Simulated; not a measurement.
**Run report: SiO2, single-point calculation**

- system: SiO2 (Pnnm, 6 atoms in the cell)
- method: DFT LDA, scalar-relativistic, plane waves, PAW, PAW set soft_1, no spin polarisation

The structure derives from a Materials Project entry. Figures and captions count atoms from 1; the log counts them from 0 in places.

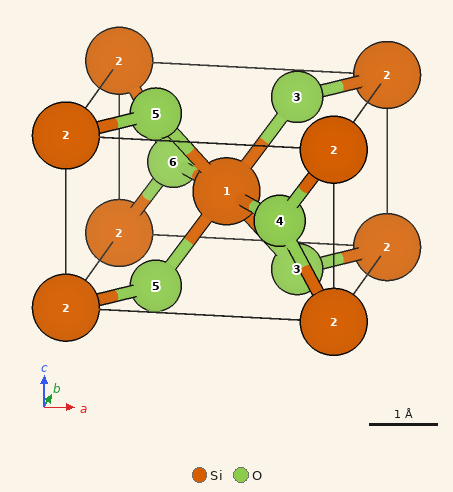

The structure (ball-and-stick view of the cell of the calculation, set on other vectors, seen slightly off an axis; atoms are numbered from 1 in the order of the input). An atom can appear more than once, as a periodic image.

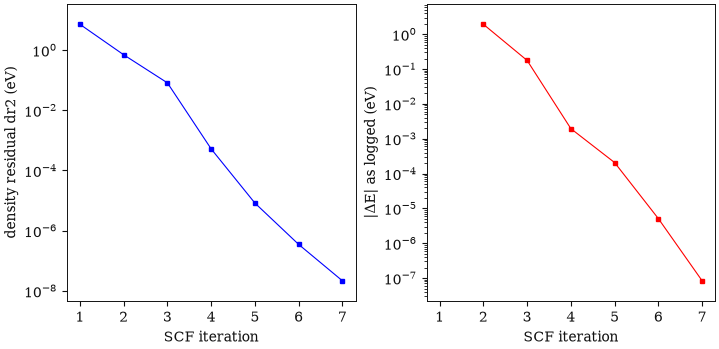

Convergence of the self-consistent field: density residual dr2 and size of the energy change against the SCF iteration. The residual falls at every step.

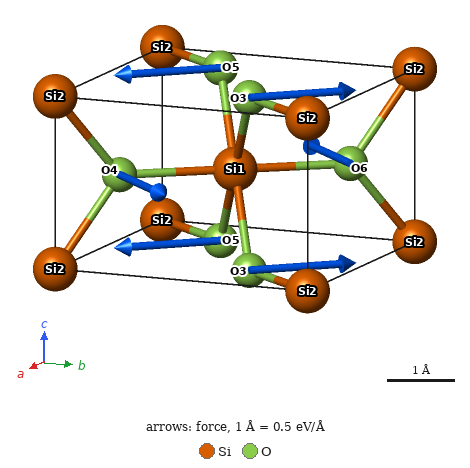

Forces on the atoms as blue arrows (ball-and-stick view of the cell of the calculation, set on other vectors, seen slightly off an axis; atoms are numbered from 1 in the order of the input). The largest act on all 4 O atoms (0.86 eV/Å). The geometry is not a stationary point of this energy.

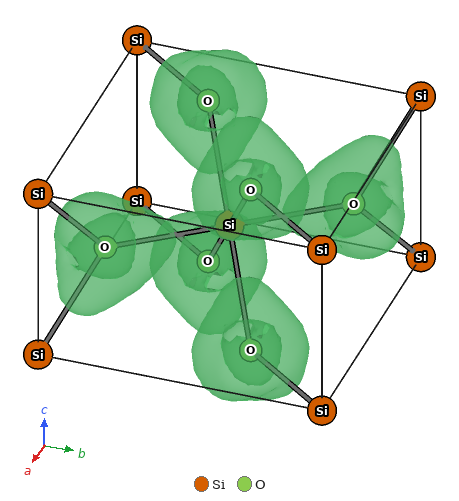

Isosurface of the electron localisation function at 0.75 (green), seen at an oblique angle. Core shells and regions of very low density are left out. Sticks mark near contacts. The outline is the cell set on symmetry axes. Along the contacts the grid gives the following. Si–O (1.76 Å): the ELF peaks at about 0.85 between the atoms (a polar covalent bond). Core electrons are frozen (PAW), so the fields are smoothed inside the atomic spheres.

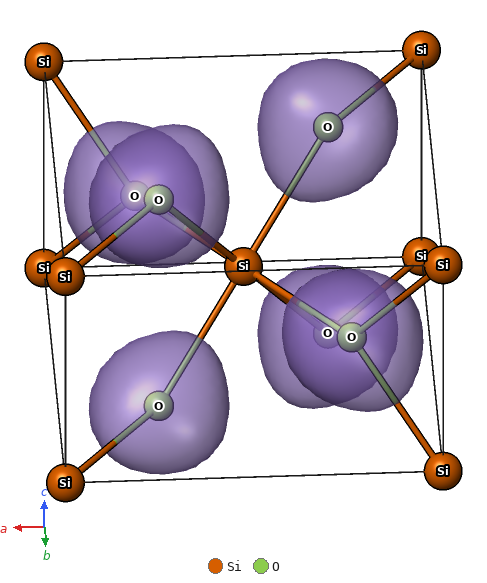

Isosurface of the valence charge density (pseudo) at 1 e/Å³ (purple), seen at an oblique angle. Sticks mark near contacts. The outline is the cell set on symmetry axes. At this value the density breaks into separate islands; it holds about 60 % of the electrons treated as valence. It is pinched off along the Si–O (1.76 Å) contacts. On the grid the lowest density along these lines, outside the cores, is 0.7 e/Å³ (Si–O, 1.76 Å).

The input that produced these results follows, with the program's output.

Input file
```yaml
crystal:
  lattice:
    - [4.1551517022, 0.0, 0.0]
    - [0.0, 4.0583366675, 0.0]
    - [0.0, 0.0, 2.6613102772]
  atoms:
    - { symbol: Si, position: [0.5, 0.5, 0.5] }
    - { symbol: Si, position: [0.0, 0.0, 0.0] }
    - { symbol: O, position: [0.6558974702, 0.7329531286, 0.0] }
    - { symbol: O, position: [0.1558974702, 0.7670468714, 0.5] }
    - { symbol: O, position: [0.3441025298, 0.2670468714, 0.0] }
    - { symbol: O, position: [0.8441025298, 0.2329531286, 0.5] }
basis:
  ecutwfc: 520.0
kpoints:
  mp_grid: { grid: [6, 6, 8] }
hamiltonian:
  xc: lda
  pseudopotentials: { kind: paw, paw: { folder: soft_1 } }
scf:
  occupations: { method: gaussian, width: 0.05 }
output:
  forces: true
  stress: true
  eigenvalues: true
  write_density: true
  write_potential: true
  elf: true
  volumetric_format: npy
```

Launch command:
```bash
dft run input.yaml --threads 2 --pin off --max-ram 4096MiB --backend cpu --events-out ev --progress --plain --runs-dir out
```

Output
```
Warning: [file] the record states the generating functional pbe (its physics header spells it `PBE`), which answers neither for hamiltonian.xc's functional nor for the lda family's — results may be inconsistent (PPs are generated against a specific XC)
Warning: [file] the record states the generating functional pbe (its physics header spells it `PBE`), which answers neither for hamiltonian.xc's functional nor for the lda family's — results may be inconsistent (PPs are generated against a specific XC)
Engine: dft, aarch64-unknown-linux-gnu
Pseudopotentials: kind: paw
Pseudopotential: Si, paw, valence charge 4, recommended cutoff 420 eV (normal), [file]
Pseudopotential: O, paw, valence charge 6, recommended cutoff 420 eV (normal), [file]
Functional definition: SPW92
  exchange = slater_x
  correlation = pw_c
Crystal: 6 atoms, lattice volume = 44.878 Å³
Basis set: ecut = 520 eV, 1193 PW (Γ)
Bands: 22, of which v1, the nominal top of the filled ones, is band 16 counted from 1 (15 counted from 0)
Symmetry: 8 space group operations
Space group: Pnnm (ITA 58), of the structure as read, at distance tolerance 3.6e-5 Å
k-points: 80 of 288
Non-local potential: Si, projectors of the file, l = 0: 2, l = 1: 2, l = 2: 1
Non-local potential: O, projectors of the file, l = 0: 2, l = 1: 2, l = 2: 1
PAW form: soft (Blöchl's): semilocal exchange-correlation on the pseudo side does not see the compensation charge
PAW frozen core: Si, regenerated for the run's functional, and the local potential with it (the file was generated under x = pbe(κ = 0.804, μ = 0.2195149727645171), c = pbe(β = 0.06672455060314922))
PAW frozen core: O, regenerated for the run's functional, and the local potential with it (the file was generated under x = pbe(κ = 0.804, μ = 0.2195149727645171), c = pbe(β = 0.06672455060314922))
PAW one-centre angular grid: Si, 110 points (default); XC on 64 Gauss nodes
PAW one-centre angular grid: O, 110 points (default); XC on 64 Gauss nodes
Initial density: superposition of atomic densities (chi_scale 0.1, normalization cell, long waves kept (reshape's long-wave potential 0.00 eV rms))
Initial wavefunctions: pseudopotential atomic-orbital guess
Functional: x = slater, c = lda
SCF iter   1: F=—  HF=-3447.257402 eV  |F-HF|=—  |Δ(HF+E_count)|=         —  Δρ=1.42e-1  dr2=7.15e0  ethr=3.10e-3  ⟨swp⟩=6.0  Hψ=9672  notcnv=0  defer=1
preconditioner: auto → none  [insulator: Δε(μ)=7.479 eV  Ē_g=19.639 eV  σ=0.050 eV  W_gap=1.00  n_scr=10 (ndim 8)  ℏωp=31.4 eV  f_vac=0.000  D(μ)=0.00/eV (n_scr^D=0)  ε∞_Penn≈3.5]
SCF iter   2: F=—  HF=-3445.332612 eV  |F-HF|=—  |Δ(HF+E_count)|=    1.92e0  Δρ=6.42e-2  dr2=6.95e-1  ethr=3.10e-3  ⟨swp⟩=3.1  Hψ=4388  notcnv=0  defer=145
SCF iter   3: F=—  HF=-3445.156868 eV  |F-HF|=—  |Δ(HF+E_count)|=   1.76e-1  Δρ=2.25e-2  dr2=8.10e-2  ethr=2.17e-3  ⟨swp⟩=2.4  Hψ=3335  notcnv=0  defer=143
SCF iter   4: F=—  HF=-3445.158803 eV  |F-HF|=—  |Δ(HF+E_count)|=   1.94e-3  Δρ=1.85e-3  dr2=5.18e-4  ethr=2.53e-4  ⟨swp⟩=2.0  Hψ=2153  notcnv=0  defer=143
SCF iter   5: F=—  HF=-3445.159009 eV  |F-HF|=—  |Δ(HF+E_count)|=   2.06e-4  Δρ=2.38e-4  dr2=8.22e-6  ethr=1.62e-6  ⟨swp⟩=2.5  Hψ=3025  notcnv=0  defer=143
SCF iter   6: F=—  HF=-3445.159014 eV  |F-HF|=—  |Δ(HF+E_count)|=   5.07e-6  Δρ=3.89e-5  dr2=3.48e-7  ethr=2.57e-8  ⟨swp⟩=2.0  Hψ=2898  notcnv=0  defer=143
SCF iter   7: F=-3445.159014 eV  HF=-3445.159014 eV  |F-HF|=1.47e-8  |Δ(HF+E_count)|=   8.34e-8  Δρ=1.01e-5  dr2=2.15e-8  ethr=3.13e-10  ⟨swp⟩=14.8  Hψ=13892  notcnv=0
SCF 1 converged in 7 iterations: F = -3445.159014 eV  dr2 = 2.15e-8
  greatest PAW one-centre occupation: 0.855 electrons in one spin orbital (limit 2), on the O atom at site 5 (counted from 0), in its partial waves of l = 0
SCF converged after 7 iterations
Free energy (F): -3445.159014 eV
Harris-Foulkes:  -3445.159014 eV  (|F-HF|=1.47e-8)
Internal energy: -3445.159014 eV  (E = F + TS)
E sigma→0 (E₀):  -3445.159014 eV
Fermi energy:    13.589114 eV
--- Per-component energies (eV) ---
  E_band       = 74.989915
  E_kinetic    = 785.885671
  E_local      = -1157.345486  (includes V_loc(G=0)·N_el)
  E_nonlocal   = 261.528305
  E_hartree    = 420.749653
  E_xc         = -400.846937
  E_vxc        = -468.189327  (∫ρ·V_xc dr)
  E_paw        = -1582.117336  (= ΣΔE_a)
  E_vpaw       = -188.394260  (= ΣTr[D̂ρ^β])
  E_aug_tail   = 0.000911  (compensation charges beyond the density's cutoff)
  E_ewald      = -1773.570141
  E_core_change = 0.556347  (= ΣΔE_core)
  E_smearing   = -0.000000  (= −TS)
  E_closure    = 0.000000  (closes the sum)
  Σ components = -3445.159014   (vs F -3445.159014, Δ=0.00e0)
--- Forces (eV/Å), atoms counted from 1 ---
  atom   1  Si     0.00000000     0.00000000     0.00000000
  atom   2  Si    -0.00000000     0.00000000     0.00000000
  atom   3  O      0.62815783    -0.58264032     0.00000000
  atom   4  O      0.62815783     0.58264032     0.00000000
  atom   5  O     -0.62815783     0.58264032     0.00000000
  atom   6  O     -0.62815783    -0.58264032     0.00000000
  max |Σ_I F_I| component: 2.22e-16 eV/Å
--- Stress (GPa, compression-positive) ---
       10.247662       0.000000       0.000000
        0.000000       0.548491       0.000000
        0.000000       0.000000      -1.178888
  P = ⅓ Tr σ = 3.2058 GPa (32.058 kbar)
--- Band table (eV; the first three rows and the last of 80) ---
  k-point 0: bands = ["-11.7674", "-7.9679", "-7.5906", "-7.5881", "-0.1001", "3.4953", "4.2268", "5.2524", "5.2907", "5.6791", "7.5646", "7.8951", "8.3422", "10.1272", "10.2790", "10.2944", "16.8150", "17.1943", "19.3628", "19.3996", "22.3807", "22.7520"]
  k-point 1: bands = ["-11.5532", "-7.8474", "-7.5725", "-7.4886", "-0.0131", "3.6776", "4.3129", "4.8479", "5.3948", "5.4054", "6.8951", "7.1916", "7.5838", "10.0154", "10.0720", "10.1583", "17.5087", "18.3306", "20.2422", "20.2640", "21.3938", "23.6210"]
  k-point 2: bands = ["-10.9357", "-7.6423", "-7.5290", "-7.2323", "0.1763", "3.7284", "4.1575", "4.3562", "5.2267", "5.5429", "5.5810", "5.9838", "6.3382", "9.4477", "9.6316", "9.6573", "18.5233", "20.5324", "21.0634", "22.0157", "22.1575", "23.9012"]
  k-point 79: bands = ["-8.4070", "-8.4070", "-7.3584", "-7.3584", "-0.0532", "-0.0532", "2.3345", "2.3345", "6.3844", "6.3844", "6.4072", "6.4072", "8.9106", "8.9106", "9.5134", "9.5134", "18.2318", "18.2318", "21.6572", "21.6572", "22.4377", "22.4377"]
```

Summary

```csv
quantity,value
outcome,converged
space group (tolerance 0.01 Å),Pnnm (58)
electrons treated,32
free energy,−3445.1590 eV
Fermi energy,13.589 eV
gap on the k-point mesh,6.45 eV
pressure,3.21 GPa
largest force (length of the vector),0.857 eV/Å
hardware,"2 threads of Arm Neoverse N1, 98 GiB of memory available, shared host"
wall time,7.4 s (CPU time 14 s)
peak memory,0.35 GiB
```

The program warns: the PAW datasets were made with another functional.
